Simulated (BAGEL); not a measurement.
# SiH2Cl2 (dichlorosilane (DCS)) at HF/3-21G (density fitting with qzvpp-jkfit)

What is the vertical singlet–triplet gap of SiH2Cl2 (dichlorosilane (DCS)) at HF/3-21G (density fitting with qzvpp-jkfit)? 

The results are computed with BAGEL 1.2.2.

3 further runs of the same task are left out: 2 that didn't finish, 1 set aside as unsound or not needed. Runs told in other sessions of the task aren't counted.

**The experiment to reproduce.**

From NIST CCCBDB, for the gas: dipole moment 1.13 D.

The runs below are set against these values where they give the same quantity.

**1. Starting point**

The species is SiH2Cl2 (5 atoms), meant as a singlet with charge 0. SMILES: `Cl[SiH2]Cl`. The coordinates come from a PBE0-D4/def2-TZVP relaxation.

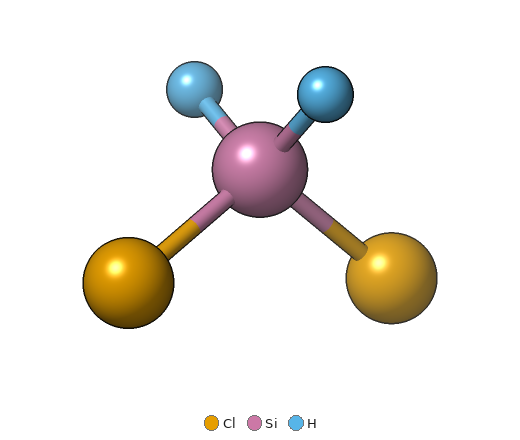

Viewed from a chosen angle; chlorine amber, silicon pink, hydrogen blue.

**2. The energy at HF/3-21G (density fitting with qzvpp-jkfit)**

Input file job.json:

```json
{ "bagel": [

{
  "title": "molecule",
  "basis": "3-21g",
  "df_basis": "qzvpp-jkfit",
  "angstrom": "true",
  "geometry": [
    { "atom": "Cl", "xyz": [   -1.036100,   -0.393400,    1.609300 ] },
    { "atom": "Si", "xyz": [    0.136800,   -0.071700,   -0.028900 ] },
    { "atom": "Cl", "xyz": [   -0.799200,    1.196800,   -1.324000 ] },
    { "atom": "H", "xyz": [    0.352000,   -1.362200,   -0.711200 ] },
    { "atom": "H", "xyz": [    1.396500,    0.556600,    0.413400 ] }
  ]
},
{
  "title": "hf"
},
{
  "title": "print",
  "file": "orbitals.molden",
  "orbitals": "true"
}

]}
```

On the command line:

```console
BAGEL_NUM_THREADS=1 BAGEL job.json > job.out
```

What it wrote:

```text
* using 1 threads per process

  ===============================================================
  ===============================================================

  *** Geometry ***

  { "atom" : "Cl", "xyz" : [     -1.957945,     -0.743418,      3.041136 ] },
  { "atom" : "Si", "xyz" : [      0.258515,     -0.135493,     -0.054613 ] },
  { "atom" : "Cl", "xyz" : [     -1.510269,      2.261624,     -2.501997 ] },
  { "atom" : "H", "xyz" : [      0.665184,     -2.574185,     -1.343973 ] },
  { "atom" : "H", "xyz" : [      2.639003,      1.051822,      0.781213 ] },

  Number of auxiliary basis functions:      420

  Since a DF basis is specified, we compute 2- and 3-index integrals:
    o Being stored without compression. Storage requirement is 0.006 GB

  Number of basis functions:       43
  Number of electrons      :       50

    * METHOD: MOLECULE                             0.12

  *** RHF ***

  === Nuclear Repulsion ===
   191.9634209879

      * DIIS with orbital gradients will be used.

  === RHF iteration (3-21g) ===
      0      -1203.15464761          0.01112394           0.03
      1      -1203.20761467          0.00400441           0.03
      2      -1203.21328622          0.00060092           0.03
      3      -1203.21347933          0.00008949           0.03
      4      -1203.21348572          0.00002753           0.03
      5      -1203.21348639          0.00000577           0.03
      6      -1203.21348642          0.00000077           0.03
      7      -1203.21348642          0.00000013           0.03
      8      -1203.21348642          0.00000003           0.03
      9      -1203.21348642          0.00000001           0.03
    * SCF iteration converged.

    * Permanent dipole moment:
           (   -0.987564,     0.443321,     0.160696) a.u.

    * METHOD: HF                                   0.38

    * METHOD: PRINT                                0.01

  ===============================================================
```

Run time: 0.64 s. Hardware: 1 thread of Arm Neoverse V1, shared host.

**3. The triplet**

Input file calc.json:

```json
{ "bagel" : [

{
  "title" : "molecule",
  "basis" : "3-21g",
  "df_basis" : "qzvpp-jkfit",
  "angstrom" : true,
  "geometry" : [
    { "atom" : "Cl", "xyz" : [      -1.036100,      -0.393400,       1.609300 ] },
    { "atom" : "Si", "xyz" : [       0.136800,      -0.071700,      -0.028900 ] },
    { "atom" : "Cl", "xyz" : [      -0.799200,       1.196800,      -1.324000 ] },
    { "atom" : "H", "xyz" : [       0.352000,      -1.362200,      -0.711200 ] },
    { "atom" : "H", "xyz" : [       1.396500,       0.556600,       0.413400 ] }
  ]
},

{ "title" : "uhf", "nopen" : 2 },

{ "title" : "print", "file" : "orbitals.molden", "orbitals" : true }

]}
```

On the command line:

```console
BAGEL_NUM_THREADS=1 BAGEL calc.json > calc.out
```

What it wrote:

```text
* using 1 threads per process

  ===============================================================
  ===============================================================

  *** Geometry ***

  { "atom" : "Cl", "xyz" : [     -1.957945,     -0.743418,      3.041136 ] },
  { "atom" : "Si", "xyz" : [      0.258515,     -0.135493,     -0.054613 ] },
  { "atom" : "Cl", "xyz" : [     -1.510269,      2.261624,     -2.501997 ] },
  { "atom" : "H", "xyz" : [      0.665184,     -2.574185,     -1.343973 ] },
  { "atom" : "H", "xyz" : [      2.639003,      1.051822,      0.781213 ] },

  Number of auxiliary basis functions:      420

  Since a DF basis is specified, we compute 2- and 3-index integrals:
    o Being stored without compression. Storage requirement is 0.006 GB

  Number of basis functions:       43
  Number of electrons      :       50

    * METHOD: MOLECULE                             0.12

  *** Open-shell HF ***

  === Nuclear Repulsion ===
   191.9634209879

      * DIIS with orbital gradients will be used.

  === UHF iteration (3-21g) ===
      0      -1202.81077689          0.02360847           0.06
      1      -1202.87944570          0.01103340           0.06
      2      -1202.89255377          0.00457324           0.06
      3      -1202.89588104          0.00156366           0.06
      4      -1202.89750581          0.00101226           0.06
      5      -1202.89859590          0.00038586           0.06
      6      -1202.89891464          0.00016155           0.06
      7      -1202.89903755          0.00009174           0.06
      8      -1202.89908901          0.00007831           0.06
      9      -1202.89908998          0.00008302           0.06
     10      -1202.89908799          0.00006242           0.06
     11      -1202.89908796          0.00002127           0.06
     12      -1202.89909116          0.00001208           0.06
     13      -1202.89909167          0.00000974           0.06
     14      -1202.89909193          0.00000524           0.06
     15      -1202.89909203          0.00000131           0.06
     16      -1202.89909204          0.00000082           0.06
     17      -1202.89909204          0.00000041           0.06
     18      -1202.89909204          0.00000020           0.06
     19      -1202.89909204          0.00000016           0.06
     20      -1202.89909204          0.00000017           0.06
     21      -1202.89909204          0.00000016           0.06
     22      -1202.89909204          0.00000014           0.06
     23      -1202.89909204          0.00000014           0.06
     24      -1202.89909204          0.00000012           0.06
     25      -1202.89909204          0.00000011           0.06
     26      -1202.89909204          0.00000009           0.06
     27      -1202.89909204          0.00000006           0.06
     28      -1202.89909204          0.00000004           0.06
     29      -1202.89909204          0.00000004           0.06
     30      -1202.89909204          0.00000004           0.06
     31      -1202.89909204          0.00000003           0.06
     32      -1202.89909204          0.00000003           0.06
     33      -1202.89909204          0.00000003           0.06
     34      -1202.89909204          0.00000003           0.06
     35      -1202.89909204          0.00000003           0.06
     36      -1202.89909204          0.00000003           0.06
     37      -1202.89909204          0.00000002           0.06
     38      -1202.89909204          0.00000002           0.06
     39      -1202.89909204          0.00000002           0.06
     40      -1202.89909204          0.00000002           0.06
     41      -1202.89909204          0.00000002           0.06
     42      -1202.89909204          0.00000002           0.06
     43      -1202.89909204          0.00000002           0.06
     44      -1202.89909204          0.00000002           0.06
     45      -1202.89909204          0.00000002           0.06
     46      -1202.89909204          0.00000002           0.06
     47      -1202.89909204          0.00000002           0.06
     48      -1202.89909204          0.00000002           0.06
     49      -1202.89909204          0.00000002           0.06
     50      -1202.89909204          0.00000002           0.06
     51      -1202.89909204          0.00000002           0.06
     52      -1202.89909204          0.00000002           0.06
     53      -1202.89909204          0.00000002           0.06
     54      -1202.89909204          0.00000002           0.06
     55      -1202.89909204          0.00000002           0.06
     56      -1202.89909204          0.00000002           0.06
     57      -1202.89909204          0.00000002           0.06
     58      -1202.89909204          0.00000002           0.06
     59      -1202.89909204          0.00000002           0.06
     60      -1202.89909204          0.00000002           0.06
     61      -1202.89909204          0.00000002           0.06
     62      -1202.89909204          0.00000002           0.06
     63      -1202.89909204          0.00000002           0.06
     64      -1202.89909204          0.00000002           0.06
     65      -1202.89909204          0.00000002           0.06
     66      -1202.89909204          0.00000002           0.06
     67      -1202.89909204          0.00000002           0.06
     68      -1202.89909204          0.00000002           0.06
     69      -1202.89909204          0.00000002           0.06
     70      -1202.89909204          0.00000002           0.06
     71      -1202.89909204          0.00000002           0.06
     72      -1202.89909204          0.00000002           0.06
     73      -1202.89909204          0.00000002           0.06
     74      -1202.89909204          0.00000002           0.06
     75      -1202.89909204          0.00000002           0.06
     76      -1202.89909204          0.00000002           0.06
     77      -1202.89909204          0.00000001           0.06
     78      -1202.89909204          0.00000001           0.06
     79      -1202.89909204          0.00000001           0.06
     80      -1202.89909204          0.00000001           0.06
     81      -1202.89909204          0.00000001           0.06
     82      -1202.89909204          0.00000001           0.06
     83      -1202.89909204          0.00000001           0.06
     84      -1202.89909204          0.00000001           0.06
     85      -1202.89909204          0.00000001           0.06
     86      -1202.89909204          0.00000001           0.06
     87      -1202.89909204          0.00000001           0.06
     88      -1202.89909204          0.00000001           0.06
     89      -1202.89909204          0.00000001           0.06
     90      -1202.89909204          0.00000001           0.06
     91      -1202.89909204          0.00000001           0.06
    * SCF iteration converged.

    * S^2 (UHF) is 2.0160

    * Permanent dipole moment:
           (   -0.923378,     0.414162,     0.151130) a.u.

    * METHOD: UHF                                  5.48

    * METHOD: PRINT                                0.01

  ===============================================================
```

It took 6 s on 1 thread of Arm Neoverse V1, shared host.

**4. Outcome**

Level: HF/3-21G (density fitting with qzvpp-jkfit).

```
                                        quantity           value
                           singlet: total energy  -1203.21349 Eh
                          singlet: dipole moment          2.78 D
                            singlet: HOMO energy       -12.66 eV
                            singlet: LUMO energy         3.01 eV
                          singlet: HOMO–LUMO gap        15.67 eV
                           triplet: total energy  -1202.89909 Eh
                          triplet: dipole moment          2.60 D
                                   triplet: ⟨S²⟩           2.016
vertical energy of the triplet above the singlet        8.555 eV
```

**Reading.** At this shape the triplet lies 8.56 eV (197 kcal/mol) above the singlet. At HF/3-21G: The measured dipole moment is 1.13 D (NIST CCCBDB); the computed value is 1.65 D (146 %) too high.
